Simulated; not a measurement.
## Geometry relaxation, with input and output: Hf₁₁TiS₃₆ (charge +1) (part 1 of 3)

The run: geometry relaxation of Hf₁₁TiS₃₆ (defect cell, 48 atoms in the cell, total charge +1). Method and program: DFT PBEsol, scalar-relativistic, plane waves, PAW, spin-polarised.

The structure derives from a Materials Project entry. It belongs to a series of runs on one base structure; here: Ti on a Hf site (e), charge +1, atoms relaxed at the host's cell, started again with a moment of 3 μB. Figures and captions count atoms from 1; the log counts them from 0 in places.

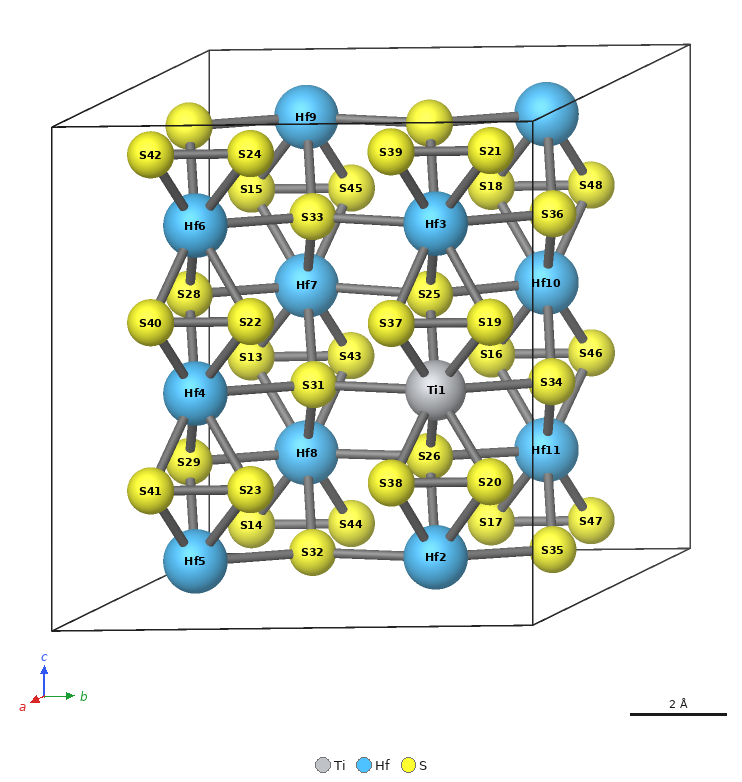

Figure 1. The input geometry (ball-and-stick view of the cell of the calculation, seen slightly off an axis; atoms are numbered from 1 in the order of the input). An atom can appear more than once, as a periodic image.

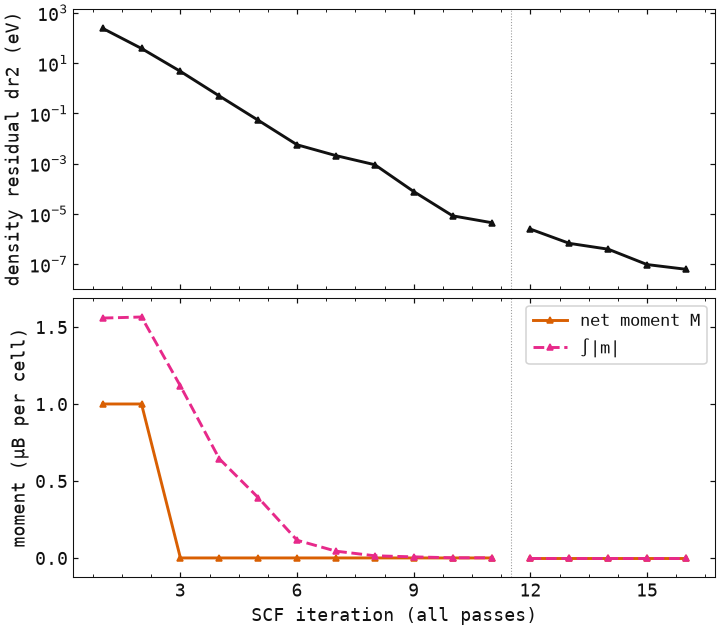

Figure 2. Convergence of the self-consistent field: density residual dr2 and magnetic moment against the SCF iteration. The dotted lines part the SCF passes of the relaxation: geometry steps, rejected trials and re-solves on a re-selected basis. The passes take 11 and 5 iterations. The net moment goes from 1.0 to 0.0 μB per cell, and ∫|m| falls to zero.

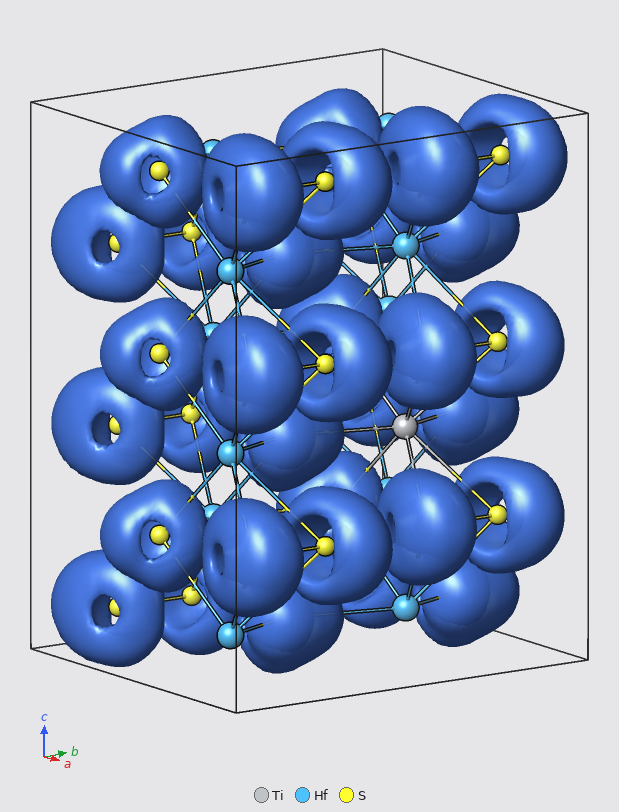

Figure 3. Isosurface of the ELF at 0.8 (blue), seen slightly off an axis. Only the valence region is drawn (cores and ρ < 0.01 e/Å³ removed). Sticks mark near contacts. The outline is the calculation cell. Ti–S (2.48 Å): the ELF is about 0.45 at the midpoint. In a PAW calculation such maps are meaningful between the atoms, not at the nuclei.

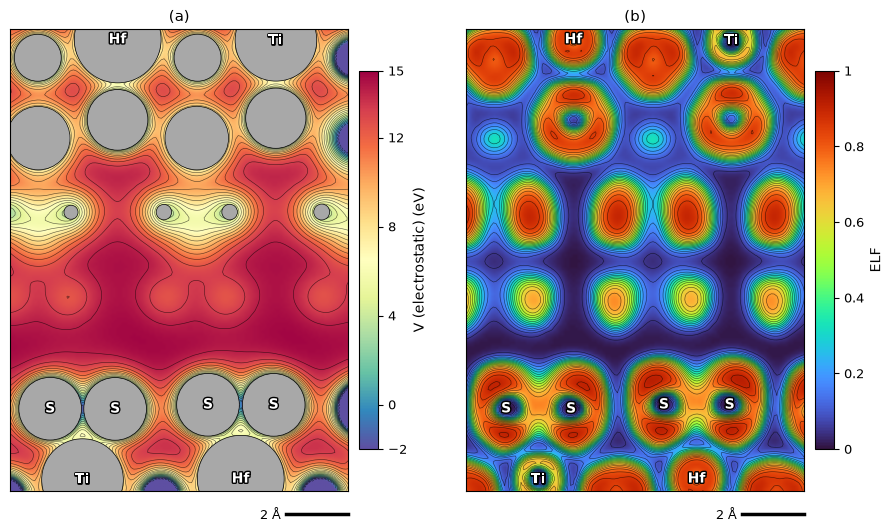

Figure 4. (a) electrostatic potential energy of an electron; (b) electron localisation function on the (101) plane of the calculation cell. Grey discs, where drawn, cover atomic cores. S–S (2.07 Å): the ELF peaks at about 0.75 between the atoms, as expected for localised, shared-pair bonding. Ti–S (2.48 Å): the ELF is about 0.45 at the midpoint. Hf–S (2.58 Å): the ELF is about 0.35 at the midpoint. The strong features right at Ti and Hf lie inside the PAW spheres (semicore, d or f shells) and say nothing about bonding. Outside the cores the potential energy rises away from the atoms and is highest about 2.1 Å from the nearest atoms; outside the discs it spans about 16 eV, and its zero is arbitrary.

The input and output of the run follow.

## The input
```yaml
crystal:
  lattice:
    - [3.8868304066, 0.0, 9.0236759554]
    - [-10.077877385, 0.0, -0.0355198415]
    - [0.0, -10.7040126162, 0.0]
  atoms:
    - { symbol: Ti, position: [0.6503404487, 0.6836899314, 0.4166666667], spin: 3.0 }
    - { symbol: Hf, position: [0.6525325422, 0.6845714939, 0.0855577287] }
    - { symbol: Hf, position: [0.6525325422, 0.6845714939, 0.7477756047] }
    - { symbol: Hf, position: [0.6549743658, 0.1855316048, 0.4166666667] }
    - { symbol: Hf, position: [0.6544406388, 0.1853003394, 0.0834555305] }
    - { symbol: Hf, position: [0.6544406388, 0.1853003394, 0.7498778028] }
    - { symbol: Hf, position: [0.3477875377, 0.3159674717, 0.5826178733] }
    - { symbol: Hf, position: [0.3477875377, 0.3159674717, 0.2507154601] }
    - { symbol: Hf, position: [0.3470274016, 0.3155061939, 0.9166666667] }
    - { symbol: Hf, position: [0.3475625742, 0.8150649984, 0.5826092912] }
    - { symbol: Hf, position: [0.3475625742, 0.8150649984, 0.2507240421] }
    - { symbol: Hf, position: [0.3468558814, 0.8149433068, 0.9166666667] }
    - { symbol: S, position: [0.1774850712, 0.1449068863, 0.4166666667] }
    - { symbol: S, position: [0.1771350686, 0.1456936232, 0.0837101948] }
    - { symbol: S, position: [0.1771350686, 0.1456936232, 0.7496231386] }
    - { symbol: S, position: [0.1761211145, 0.644690967, 0.4166666667] }
    - { symbol: S, position: [0.1775480856, 0.6445558252, 0.0838087363] }
    - { symbol: S, position: [0.1775480856, 0.6445558252, 0.7495245971] }
    - { symbol: S, position: [0.8151545903, 0.8508054873, 0.5748608758] }
    - { symbol: S, position: [0.8151545903, 0.8508054873, 0.2584724575] }
    - { symbol: S, position: [0.8228232459, 0.854783867, 0.9166666667] }
    - { symbol: S, position: [0.8250617536, 0.3557862913, 0.5834993377] }
    - { symbol: S, position: [0.8250617536, 0.3557862913, 0.2498339956] }
    - { symbol: S, position: [0.8244928102, 0.355543429, 0.9166666667] }
    - { symbol: S, position: [0.4497205998, 0.6053365666, 0.5775707219] }
    - { symbol: S, position: [0.4497205998, 0.6053365666, 0.2557626114] }
    - { symbol: S, position: [0.447263624, 0.6043768229, 0.9166666667] }
    - { symbol: S, position: [0.447817087, 0.1045433761, 0.5827239962] }
    - { symbol: S, position: [0.447817087, 0.1045433761, 0.2506093371] }
    - { symbol: S, position: [0.4472643178, 0.1043349803, 0.9166666667] }
    - { symbol: S, position: [0.554657712, 0.3988804683, 0.4166666667] }
    - { symbol: S, position: [0.554063261, 0.3962729971, 0.083501573] }
    - { symbol: S, position: [0.554063261, 0.3962729971, 0.7498317604] }
    - { symbol: S, position: [0.5544558387, 0.8938443301, 0.4166666667] }
    - { symbol: S, position: [0.5538567494, 0.8959684957, 0.0834898508] }
    - { symbol: S, position: [0.5538567494, 0.8959684957, 0.7498434825] }
    - { symbol: S, position: [0.8160091877, 0.6458896569, 0.5749806564] }
    - { symbol: S, position: [0.8160091877, 0.6458896569, 0.258352677] }
    - { symbol: S, position: [0.8233329926, 0.6476311223, 0.9166666667] }
    - { symbol: S, position: [0.8256932714, 0.1483922501, 0.5834997004] }
    - { symbol: S, position: [0.8256932714, 0.1483922501, 0.249833633] }
    - { symbol: S, position: [0.8250466009, 0.1480551883, 0.9166666667] }
    - { symbol: S, position: [0.175508578, 0.3517969304, 0.4166666667] }
    - { symbol: S, position: [0.1773207038, 0.3534977617, 0.0837946121] }
    - { symbol: S, position: [0.1773207038, 0.3534977617, 0.7495387213] }
    - { symbol: S, position: [0.1761770665, 0.852419164, 0.4166666667] }
    - { symbol: S, position: [0.1763828137, 0.851885769, 0.0837117555] }
    - { symbol: S, position: [0.1763828137, 0.851885769, 0.7496215778] }
  host:
    lattice:
      - [5.0389386925, 0.0, 0.0177599208]
      - [0.0, 3.5680042054, 0.0]
      - [-1.1521082859, 0.0, 9.0059160346]
    atoms:
      - { symbol: Hf, position: [0.2838760775, 0.75, 0.6526329181] }
      - { symbol: Hf, position: [0.7161239225, 0.25, 0.3473670819] }
      - { symbol: S, position: [0.8856723734, 0.75, 0.1765572961] }
      - { symbol: S, position: [0.1143276266, 0.25, 0.8234427039] }
      - { symbol: S, position: [0.2381557376, 0.25, 0.4466707239] }
      - { symbol: S, position: [0.7618442624, 0.75, 0.5533292761] }
      - { symbol: S, position: [0.5294644843, 0.25, 0.8237465163] }
      - { symbol: S, position: [0.4705355157, 0.75, 0.1762534837] }
total_charge: 1
basis:
  ecutwfc: 420
  xc_grid: 2
kpoints:
  mp_grid: { grid: [2, 2, 2], shift: [0.5, 0.5, 0.5] }
hamiltonian:
  xc: pbesol
scf:
  occupations: { method: gaussian, width: 0.01 }
output:
  forces: true
  stress: false
  eigenvalues: true
  populations: true
  charged_corrections:
    defect_position: [0.65263292, 0.68437842, 0.41666667]
    epsilon: [[10.6802, 0.0, 0.0204], [0.0, 15.9022, 0.0], [0.0204, 0.0, 5.9803]]
  write_density: true
  write_potential: true
  elf: true
  volumetric_format: npy
magnetization:
  spin_polarized: true
relax:
  adjacent_minimum: "off"
  f_tol: 0.025
  max_steps: 45
```

Command:
```bash
dft run input.yaml --threads 4 --pin off --max-ram 10240MiB --backend cpu --events-out ev --progress --plain --runs-dir out
```

## What the program printed
```
Warning: where an SCF of this run starts from atoms to list the orders of its open shells, Ti (site 0, from 0) starts with 2.00 μB on its 3d shell, in the place of the 3.00 μB that the deck gives it: its open shells can hold no more by Hund's first rule. To start from spheres of the given moment, type scf.initial_density.shell_occupations: []
Engine: dft, x86_64-unknown-linux-gnu
Pseudopotentials: kind: paw
Pseudopotential: Ti, paw, valence charge 12, recommended cutoff 420 eV (normal), Ti.paw
Pseudopotential: Hf, paw, valence charge 26, recommended cutoff 420 eV (normal), Hf.paw
Pseudopotential: S, paw, valence charge 6, recommended cutoff 420 eV (normal), S.paw
Functional definition: PBEsol
  exchange = pbesol_x
  correlation = pbesol_c
Crystal: 48 atoms, lattice volume = 971.940 Å³
Basis set: ecut = 420 eV, 19015 PW (Γ), exchange–correlation on 144×144×144 points (8 copies of the dense FFT grid, shifted against one another)
Bands: 310, of which v1, the nominal top of the filled ones, is band 257 counted from 1 (256 counted from 0)
Symmetry: 2 space group operations
Space group: Pm (ITA 6), of the structure as read, at distance tolerance 9.9e-5 Å
Magnetic group: BNS 6.18 (UNI 25), of the structure as read, at distance tolerance 9.9e-5 Å
k-points: 2 of 8 (time reversal used)
Non-local potential: Ti, projectors of the file, l = 0: 3, l = 1: 2, l = 2: 3, l = 3: 1
Non-local potential: Hf, projectors of the file, l = 0: 3, l = 1: 2, l = 2: 2, l = 3: 3
Non-local potential: S, projectors of the file, l = 0: 2, l = 1: 2, l = 2: 2
PAW form: soft (Blöchl's): semilocal exchange-correlation on the pseudo side does not see the compensation charge
PAW frozen core: Ti, regenerated for the run's functional, and the local potential with it (the file was generated under x = pbe(κ = 0.804, μ = 0.2195149727645171), c = pbe(β = 0.06672455060314922))
PAW frozen core: Hf, regenerated for the run's functional, and the local potential with it (the file was generated under x = pbe(κ = 0.804, μ = 0.2195149727645171), c = pbe(β = 0.06672455060314922))
PAW frozen core: S, regenerated for the run's functional, and the local potential with it (the file was generated under x = pbe(κ = 0.804, μ = 0.2195149727645171), c = pbe(β = 0.06672455060314922))
PAW one-centre angular grid: Ti, 590 points (default); XC on 64 Gauss nodes
PAW one-centre angular grid: Hf, 590 points (default); XC on 64 Gauss nodes
PAW one-centre angular grid: S, 110 points (default); XC on 64 Gauss nodes
Initial density: superposition of atomic densities (chi_scale 0.1, normalization cell, long waves kept (reshape's long-wave potential 0.49 eV rms))
Starting moments: Σ|m| = 3 μB on 1 of 48 sites
Initial wavefunctions: pseudopotential atomic-orbital guess
Functional: x = pbesol(κ = 0.804, μ = 0.12345679012345678), c = pbesol(β = 0.046)
SCF iter   1: F=—  HF=-206009.173059 eV  |F-HF|=—  |Δ(HF+E_count)|=         —  Δρ=3.45e-2 (↑3.45e-2 ↓3.33e-2)  dr2=2.42e2  dr2_m=6.88e-1  M=1.000 μB ∫|m|=1.558 μB  β_m=0.30  ethr=3.10e-3  ⟨swp⟩=6.0  Hψ=4940  notcnv=0
Mixer restart at iter 1: flushing history
preconditioner: auto → Resta (q_TF=auto, 2.453 Å⁻¹)  ε∞=5.5  [insulator: Δε(μ)=0.073 eV  Ē_g=11.498 eV  σ=0.010 eV  W_gap=1.00  n_scr=238 (ndim 8)  ℏωp=24.3 eV  f_vac=0.028  D(μ)=0.00/eV (n_scr^D=0)  ε∞_Penn≈5.5]
spin=Collinear: Resta preconditioning applied to the charge; magnetization (m = ρ↑ − ρ↓) channel mixes plain (no charge-response kernel on spin).
SCF iter   2: F=—  HF=-205983.084456 eV  |F-HF|=—  |Δ(HF+E_count)|=    2.61e1  Δρ=1.91e-2 (↑1.91e-2 ↓1.77e-2)  dr2=3.82e1  dr2_m=4.49e-1  M=1.000 μB ∫|m|=1.565 μB  β_m=0.39  ethr=3.10e-3  ⟨swp⟩=3.0  Hψ=1820  notcnv=0  defer=192
SCF iter   3: F=—  HF=-205977.161965 eV  |F-HF|=—  |Δ(HF+E_count)|=    5.92e0  Δρ=1.01e-2 (↑9.52e-3 ↓1.01e-2)  dr2=4.68e0  dr2_m=1.90e-1  M=0.000 μB ∫|m|=1.117 μB  β_m=0.53  ethr=3.10e-3  ⟨swp⟩=3.0  Hψ=1821  notcnv=0  defer=188
SCF iter   4: F=—  HF=-205976.525102 eV  |F-HF|=—  |Δ(HF+E_count)|=   6.37e-1  Δρ=3.66e-3 (↑3.65e-3 ↓3.66e-3)  dr2=4.91e-1  dr2_m=3.70e-2  M=0.000 μB ∫|m|=0.644 μB  β_m=0.58  ethr=9.12e-4  ⟨swp⟩=5.2  Hψ=1695  notcnv=0  defer=188
SCF iter   5: F=—  HF=-205976.528717 eV  |F-HF|=—  |Δ(HF+E_count)|=   3.61e-3  Δρ=1.65e-3 (↑1.65e-3 ↓1.35e-3)  dr2=5.30e-2  dr2_m=1.13e-2  M=-0.000 μB ∫|m|=0.392 μB  β_m=0.73  ethr=9.56e-5  ⟨swp⟩=4.0  Hψ=2297  notcnv=0  defer=188
SCF iter   6: F=—  HF=-205976.570367 eV  |F-HF|=—  |Δ(HF+E_count)|=         —  Δρ=9.75e-4 (↑9.75e-4 ↓9.63e-4)  dr2=5.59e-3  dr2_m=7.41e-3  M=-0.000 μB ∫|m|=0.115 μB  β_m=0.73  ethr=1.03e-5  ⟨swp⟩=4.5  Hψ=2280  notcnv=0  defer=188
SCF iter   7: F=—  HF=-205976.573822 eV  |F-HF|=—  |Δ(HF+E_count)|=   3.45e-3  Δρ=3.36e-4 (↑2.86e-4 ↓3.36e-4)  dr2=2.07e-3  dr2_m=5.41e-4  M=-0.000 μB ∫|m|=0.044 μB  β_m=0.83  ethr=1.09e-6  ⟨swp⟩=2.5  Hψ=2298  notcnv=0  defer=188
SCF iter   8: F=—  HF=-205976.575001 eV  |F-HF|=—  |Δ(HF+E_count)|=   1.18e-3  Δρ=1.44e-4 (↑1.42e-4 ↓1.44e-4)  dr2=8.97e-4  dr2_m=4.95e-5  M=-0.000 μB ∫|m|=0.014 μB  β_m=0.65  ethr=4.03e-7  ⟨swp⟩=2.0  Hψ=2289  notcnv=0  defer=188
SCF iter   9: F=—  HF=-205976.574226 eV  |F-HF|=—  |Δ(HF+E_count)|=   7.75e-4  Δρ=4.89e-5 (↑3.84e-5 ↓4.89e-5)  dr2=7.66e-5  dr2_m=6.95e-6  M=0.000 μB ∫|m|=0.007 μB  β_m=0.78  ethr=1.75e-7  ⟨swp⟩=2.0  Hψ=2266  notcnv=0  defer=188
SCF iter  10: F=—  HF=-205976.574283 eV  |F-HF|=—  |Δ(HF+E_count)|=   5.63e-5  Δρ=1.39e-5 (↑1.39e-5 ↓1.13e-5)  dr2=8.29e-6  dr2_m=3.86e-7  M=0.000 μB ∫|m|=0.001 μB  β_m=0.81  ethr=1.49e-8  ⟨swp⟩=2.0  Hψ=2264  notcnv=0  defer=188
SCF iter  11: F=-205976.574282 eV  HF=-205976.574286 eV  |F-HF|=3.38e-6  |Δ(HF+E_count)|=   3.00e-6  Δρ=1.01e-5 (↑7.46e-6 ↓1.01e-5)  dr2=4.43e-6  dr2_m=4.93e-8  M=0.000 μB ∫|m|=0.001 μB  ethr=1.62e-9  ⟨swp⟩=15.0  Hψ=11819  notcnv=0
WARN: the starting moments were not kept: the SCF closed with an absolute magnetisation of 5.4e-4 μB, where they sum to 3 μB in size (1 site). That is at most 0.1 of that sum. Measured as dr2_m measures the in/out step, that magnetisation stands 1.4e-8 eV from none, at or under the dr2_threshold of 1.6e-5 eV: it is no larger than a step whose dr2_m would equal this threshold. The system may hold no moment; this SCF shows only that its start led to no more than that. To try another start: raise the starting moments (crystal.atoms[].spin, magnetization.per_species, magnetization.initial_magnetization, or on a non-collinear deck that types none of these the spinor_matrix: blocks that start its atoms; where the total moment is fixed, keep their sum and leave initial_magnetization as it is; typed ones take the place of any that the run laid by itself, positive ones on a crystal's lanthanoids without a Hubbard term where scf.initial_density.shell_occupations: [] is typed) or, if the notice of its spin-set hold's release reads "site moments contracting" or "site moments show no strong build", lengthen the hold (scf.mixing.spin_hold: { on: { confirm: 4 } }). Each may lead to a state that holds a moment. A second SCF, from the converged charge density, with the starting moments and any scf.initial_density.shell_occupations laid on it anew, would have followed, and was not run: the deck does not ask for one (magnetization.retry_lost_moments is false, the default). To let it run, set magnetization.retry_lost_moments: true and run the deck again, where that key's refused combinations let it; where memory then withholds it, that run's warning says so.
SCF 1 converged in 11 iterations: F = -205976.574282 eV  dr2 = 4.43e-6
  greatest PAW one-centre occupation: 0.999 electrons in one spin orbital (limit 2), on the Ti atom at site 0 (counted from 0), in its partial waves of l = 0
relax step   1: F+E_penalty+E_count = -205976.57428228 eV  Δ(F+E_penalty+E_count) = +0.000e0 eV  max|allowed force component| = 1.500e-2 eV/Å  Δτ_max = 0.0000 Å  (11 SCF iters, dr2 threshold 1.56e-5 eV, accepted)
Initial density: handed on by an earlier stage of this run
Starting moments: Σ|m| = 3 μB on 1 of 48 sites; this step starts from the density that it was given
Initial wavefunctions: those handed on with the density
iter 1 solved again at ethr=4.77e-10 eV; its pass at ethr=3.10e-3 eV (dr2=2.45e-6 eV) is discarded
```

Run time: the PBEsol relaxation behind this (48 atoms in its input) needed 1.8 min (wall time) on 4 threads of Intel Xeon 6975P-C (Granite Rapids), with a peak memory of 5.3 GiB. The machine was shared, so the time is rough. The program was a development build.
